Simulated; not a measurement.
**MgBH (singlet): wave-function methods side by side at scale of all distances = 0.867, cc-pVDZ**

How much of the correlation energy of MgBH (singlet) does each wave-function method recover here?

The runs use an electronic-structure code, Gaussian basis; cc-pVDZ, core rule «outside noble gas», up to 6 orbitals frozen.

To be run: UHF; CCSD(T) on RHF; CCSD(T) on UHF; BCCD(T) on RHF; CISD; CCSDT(Q) on RHF; CCSDT(Q) on UHF; CASSCF and MRCISD+Q, 2 electrons in 2 orbitals; CASSCF and NEVPT2, 2 electrons in 2 orbitals; Full CI.

19 further runs of the same task are left out: 4 for a known fault of the program, 12 that didn't finish, 3 set aside as unsound or not needed. Runs told in other sessions of the task aren't counted.

## (1) The geometry

The geometry derives from a PBE0/def2-TZVP stationary point (not a proven minimum). All distances are scaled together.

3 atoms, charge 0, spin multiplicity 1.

Atoms are counted from 1 here; the program's logs count them from 0.

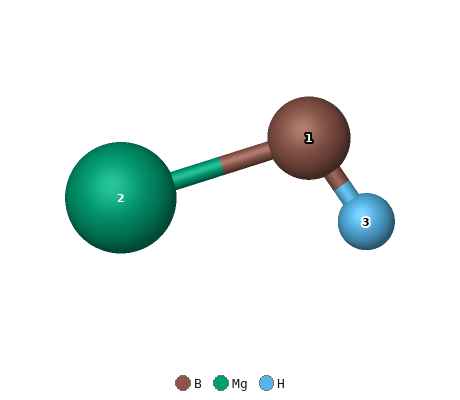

The structure; boron brown, magnesium teal, hydrogen blue; atoms are numbered from 1 in the order of the file.

In the tables R marks a restricted determinant and U an unrestricted one; 'pair' is the active space of 2 electrons in 2 orbitals; energies count from the table's Hartree-Fock row.

## (2) UHF

File in.yaml:

```yaml
crystal:
  periodic: [false, false, false]
  atoms:
    - {symbol: B, position_ang: [0.000000, -0.164614, 1.379265]}
    - {symbol: Mg, position_ang: [0.000000, 0.039162, -0.687718]}
    - {symbol: H, position_ang: [0.000000, 0.821274, 1.789534]}
basis:
  gaussian: {orbitals: cc-pVDZ}
magnetization: {spin_polarized: true, initial_magnetization: 0}
hamiltonian: {xc: hf}
output: {orbitals: {seedname: orbitals}}
```

Launch:

```bash
$ dft run in.yaml --threads 1 --pin off --events-out ev --progress --plain --max-ram 2393MiB
```

Log:

```text
Functional definition: HF
  name "HF"
  cite "Fock, Z. Phys. 61, 126 (1930) doi:10.1007/BF01340294"
  parent pbe
  exchange = exact_x
  correlation = 0
341 factors; integrals over basis functions are off by at most 6.4e-4 eV
mean field evaluation 1: about -6113.7923 eV, gradient 6.0e0 eV
mean field evaluation 2: about -6113.8238 eV, gradient 6.1e0 eV
mean field evaluation 4: about -6114.3310 eV, gradient 7.9e-1 eV
mean field evaluation 8: about -6114.3514 eV, gradient 2.4e-3 eV
mean field evaluation 16: about -6115.1939 eV, gradient 1.4e0 eV
mean field evaluation 32: about -6115.1198 eV, gradient 1.2e0 eV
mean field evaluation 64: about -6115.2314 eV, gradient 2.7e-1 eV
mean field evaluation 96: about -6114.4440 eV, gradient 7.7e-1 eV
mean field evaluation 128: about -6114.4083 eV, gradient 1.9e0 eV
mean field evaluation 160: about -6114.3514 eV, gradient 2.6e-5 eV
mean field evaluation 192: about -6098.9994 eV, gradient 1.4e1 eV
mean field -6115.26325193 eV, -224.7317794340 hartree, gradient 6.9e-6 eV, S^2 0.892409; 7 other end points of the search recorded, 0 dependent functions left out
reference -6115.26325193 eV, -224.7317794340 hartree; 9, 9 occupied and 28, 28 virtual orbitals, 341 factors
Total energy: -6115.26325193 eV, -224.7317794340 hartree
```

It took 2 s on 1 thread of Intel Xeon at 2.60GHz, shared host.

From the report: ⟨S²⟩ of the determinant 0.892 (pure singlet: 0.00). The determinant of HF (⟨S²⟩ 0.89) is far from a pure spin state, so its energy mixes those of several spin states; that is harmless only where they are near-degenerate.

The unrestricted solution breaks the spin symmetry, so the restricted determinant is unstable here.

## (3) CCSD(T) on RHF

in.yaml: that of step 2 with these lines changed.

```diff
@@ -8,4 +8,4 @@
   gaussian: {orbitals: cc-pVDZ}
-magnetization: {spin_polarized: true, initial_magnetization: 0}
-hamiltonian: {xc: hf}
-output: {orbitals: {seedname: orbitals}}
+magnetization: {spin_polarized: false}
+correlation: {method: ccsd_t, electrons: outside_noble_gas}
+output: {forces: true}
```

Same command.

Log, cut to the lines that bear on the results:

```text
Functional definition: HF
  name "HF"
  cite "Fock, Z. Phys. 61, 126 (1930) doi:10.1007/BF01340294"
  parent pbe
[...]
341 factors; integrals over basis functions are off by at most 6.4e-4 eV
[...]
mean field -6114.35142896 eV, -224.6982705579 hartree, gradient 2.7e-6 eV, S^2 0.000000; 5 other end points of the search recorded, 0 dependent functions left out; unrestricted orbitals would lower it
determinant -6114.35142896 eV, -224.6982705579 hartree, with singles and doubles -6118.13708086 eV, -224.8373906995 hartree
determinant -6111.79632253 eV, -224.6043721286 hartree, with singles and doubles -6115.58654478 eV, -224.7436602271 hartree
6 core orbitals not correlated: weight in the atoms' cores, before any rotation towards them, 1.000 or more for the frozen orbitals, at most 0.000 for the correlated occupied ones
reference -6114.35142896 eV, -224.6982705579 hartree; 3, 3 occupied and 28, 28 virtual orbitals, 341 factors
second order -2.82552423 eV of doubles, -0.00000000 eV of singles
cycle   1  -3.78465141 eV  change    1.0e-3 eV  update   1.6e-3
[...]
cycle  10  -3.78394286 eV  change    3.3e-7 eV  update   8.5e-7
perturbative correction -0.18232099 eV, -0.0067001727 hartree
[...]
Total energy: -6118.31769281 eV, -224.8440280661 hartree
Atom 0 at     0.000000    -0.164614     1.379265 Å, force    -0.000000    -5.099744    -0.046441 eV/Å
Atom 1 at     0.000000     0.039162    -0.687718 Å, force     0.000000     0.089476    -2.333204 eV/Å
Atom 2 at     0.000000     0.821274     1.789534 Å, force     0.000000     5.010268     2.379645 eV/Å
Dipole moment:    -0.000000     0.016326    -0.263491 e Å
```

Wall time 0.96 s (1 thread of Intel Xeon at 2.60GHz, shared host).

From the report: correlation -3.9663 eV; T1 0.041; largest double amplitude 0.26.

## (4) CCSD(T) on UHF

in.yaml: that of step 3 with these lines changed.

```diff
@@ -8,3 +8,3 @@
   gaussian: {orbitals: cc-pVDZ}
-magnetization: {spin_polarized: false}
+magnetization: {spin_polarized: true, initial_magnetization: 0}
 correlation: {method: ccsd_t, electrons: outside_noble_gas}
```

Same command.

Log, cut to the lines that bear on the results:

```text
Functional definition: HF
  name "HF"
  cite "Fock, Z. Phys. 61, 126 (1930) doi:10.1007/BF01340294"
  parent pbe
[...]
341 factors; integrals over basis functions are off by at most 6.4e-4 eV
[...]
mean field -6115.26325193 eV, -224.7317794340 hartree, gradient 3.1e-6 eV, S^2 0.892409; 20 other end points of the search recorded, 0 dependent functions left out
determinant -6115.26325193 eV, -224.7317794340 hartree, with singles and doubles -6118.05323625 eV, -224.8343094668 hartree
determinant -6114.72179084 eV, -224.7118811060 hartree, with singles and doubles -6117.54625403 eV, -224.8156782137 hartree
determinant -6113.84001292 eV, -224.6794763651 hartree, with singles and doubles -6117.39528665 eV, -224.8101302648 hartree
determinant -6113.44271067 eV, -224.6648757766 hartree, with singles and doubles -6116.85199293 eV, -224.7901645889 hartree
[...]
6 core orbitals not correlated: weight in the atoms' cores, before any rotation towards them, 1.000 or more for the frozen orbitals, at most 0.000 for the correlated occupied ones
reference -6115.26325193 eV, -224.7317794340 hartree; 3, 3 occupied and 28, 28 virtual orbitals, 341 factors
second order -2.03658370 eV of doubles, -0.00000000 eV of singles
cycle   1  -2.84219211 eV  change    1.3e-6 eV  update   4.3e-6
[...]
cycle   3  -2.84218722 eV  change   -4.5e-9 eV  update   3.4e-8
perturbative correction -0.12485527 eV, -0.0045883467 hartree
[...]
Total energy: -6118.23029442 eV, -224.8408162344 hartree
Atom 0 at     0.000000    -0.164614     1.379265 Å, force     0.000000    -5.098379    -0.045231 eV/Å
Atom 1 at     0.000000     0.039162    -0.687718 Å, force     0.000000     0.093753    -2.320466 eV/Å
Atom 2 at     0.000000     0.821274     1.789534 Å, force     0.000000     5.004626     2.365697 eV/Å
Dipole moment:    -0.000000     0.017007    -0.277703 e Å
```

Run time: 6 s. Hardware: 1 thread of Intel Xeon at 2.60GHz, shared host.

From the report: ⟨S²⟩ of the determinant 0.892 (pure singlet: 0.00); correlation -2.9670 eV; T1 0.082; largest double amplitude 0.18. The determinant of CCSD(T) (⟨S²⟩ 0.89) is far from a pure spin state, so its energy mixes those of several spin states; high orders of coupled cluster remove much of that, low ones don't.

## (5) BCCD(T) on RHF

in.yaml: that of step 4 with these lines changed.

```diff
@@ -8,4 +8,3 @@
   gaussian: {orbitals: cc-pVDZ}
-magnetization: {spin_polarized: true, initial_magnetization: 0}
-correlation: {method: ccsd_t, electrons: outside_noble_gas}
-output: {forces: true}
+magnetization: {spin_polarized: false}
+correlation: {method: bccd_t, electrons: outside_noble_gas}
```

The command is unchanged.

Log, cut to the lines that bear on the results:

```text
Functional definition: HF
  name "HF"
  cite "Fock, Z. Phys. 61, 126 (1930) doi:10.1007/BF01340294"
  parent pbe
[...]
341 factors; integrals over basis functions are off by at most 6.4e-4 eV
[...]
mean field -6114.35142896 eV, -224.6982705579 hartree, gradient 2.7e-6 eV, S^2 0.000000; 5 other end points of the search recorded, 0 dependent functions left out; unrestricted orbitals would lower it
determinant -6114.35142896 eV, -224.6982705579 hartree, with singles and doubles -6118.13708086 eV, -224.8373906995 hartree
determinant -6111.79632253 eV, -224.6043721286 hartree, with singles and doubles -6115.58654478 eV, -224.7436602271 hartree
6 core orbitals not correlated: weight in the atoms' cores, before any rotation towards them, 1.000 or more for the frozen orbitals, at most 0.000 for the correlated occupied ones
reference -6114.35142896 eV, -224.6982705579 hartree; 3, 3 occupied and 28, 28 virtual orbitals, 341 factors
second order -2.82552423 eV of doubles, -0.00000000 eV of singles
cycle   1  -3.77207673 eV  change    1.4e-2 eV  update   2.9e-2
[...]
cycle  12  -3.76713841 eV  change    7.0e-7 eV  update   1.5e-6
perturbative correction -0.19542863 eV, -0.0071818696 hartree
Total energy: -6118.31399600 eV, -224.8438922107 hartree
```

Run time: 0.87 s. Hardware: 1 thread of Intel Xeon at 2.60GHz, shared host.

From the report: correlation -3.9626 eV; largest double amplitude 0.26.

## (6) CISD

in.yaml: that of step 5 with these lines changed.

```diff
@@ -8,3 +8,2 @@
   gaussian: {orbitals: cc-pVDZ}
-magnetization: {spin_polarized: false}
-correlation: {method: bccd_t, electrons: outside_noble_gas}
+correlation: {active_space: {ras: {orbitals: [3, 0, 28], electrons: 6, max_holes: 2, max_particles: 2}, fixed_orbitals: true}}
```

Same command.

Log:

```text
Functional definition: HF
  name "HF"
  cite "Fock, Z. Phys. 61, 126 (1930) doi:10.1007/BF01340294"
  parent pbe
  exchange = exact_x
  correlation = 0
341 factors; integrals over basis functions are off by at most 6.4e-4 eV
mean field evaluation 1: about -6113.8192 eV, gradient 8.5e0 eV
mean field evaluation 2: about -6113.8285 eV, gradient 8.5e0 eV
mean field evaluation 4: about -6114.3314 eV, gradient 1.1e0 eV
mean field evaluation 8: about -6114.3514 eV, gradient 1.4e-3 eV
mean field evaluation 16: about -6111.7592 eV, gradient 1.7e0 eV
mean field evaluation 32: about -6114.3514 eV, gradient 6.9e-4 eV
mean field evaluation 64: about -6110.6620 eV, gradient 3.3e0 eV
mean field -6114.35142896 eV, -224.6982705579 hartree, gradient 2.7e-6 eV, S^2 0.000000; 5 other end points of the search recorded, 0 dependent functions left out
reference -6114.35142896 eV, -224.6982705579 hartree; 9, 9 occupied and 28, 28 virtual orbitals, 341 factors
state -6117.85995626 eV, -224.8272065581 hartree
Total energy: -6117.85995626 eV, -224.8272065581 hartree
```

It took 0.6 s on 1 thread of Intel Xeon at 2.60GHz, shared host.

From the report: 5,335 determinants.

## (7) CCSDT(Q) on RHF

in.yaml: that of step 6 with these lines changed.

```diff
@@ -8,2 +8,3 @@
   gaussian: {orbitals: cc-pVDZ}
-correlation: {active_space: {ras: {orbitals: [3, 0, 28], electrons: 6, max_holes: 2, max_particles: 2}, fixed_orbitals: true}}
+magnetization: {spin_polarized: false}
+correlation: {method: ccsdt_q, electrons: outside_noble_gas}
```

Same command.

Log, cut to the lines that bear on the results:

```text
Functional definition: HF
  name "HF"
  cite "Fock, Z. Phys. 61, 126 (1930) doi:10.1007/BF01340294"
  parent pbe
[...]
672 factors; integrals over basis functions are off by at most 2.0e-7 eV
[...]
mean field -6114.35146030 eV, -224.6982717097 hartree, gradient 2.8e-6 eV, S^2 0.000000; 5 other end points of the search recorded, 0 dependent functions left out; unrestricted orbitals would lower it
determinant -6114.35146030 eV, -224.6982717097 hartree, with singles and doubles -6118.13712116 eV, -224.8373921805 hartree
determinant -6111.79636188 eV, -224.6043735748 hartree, with singles and doubles -6115.58658946 eV, -224.7436618693 hartree
6 core orbitals not correlated: weight in the atoms' cores, before any rotation towards them, 1.000 or more for the frozen orbitals, at most 0.000 for the correlated occupied ones
reference -6114.35146030 eV, -224.6982717097 hartree; 3, 3 occupied and 28, 28 virtual orbitals, 672 factors
second order -2.82554957 eV of doubles, -0.00000000 eV of singles
cycle   1  -3.37542545 eV  change   -5.5e-1 eV  update   1.1e-1
[...]
cycle  19  -3.99900671 eV  change    6.6e-7 eV  update   5.7e-7
perturbative correction -0.01265347 eV, -0.0004650064 hartree
Total energy: -6118.36312048 eV, -224.8456975022 hartree
```

Run time: 2.1 s. Hardware: 1 thread of Intel Xeon at 2.60GHz, shared host.

From the report: correlation -4.0117 eV; T1 0.040; largest double amplitude 0.30.

(Continued in part 2 of 2.)
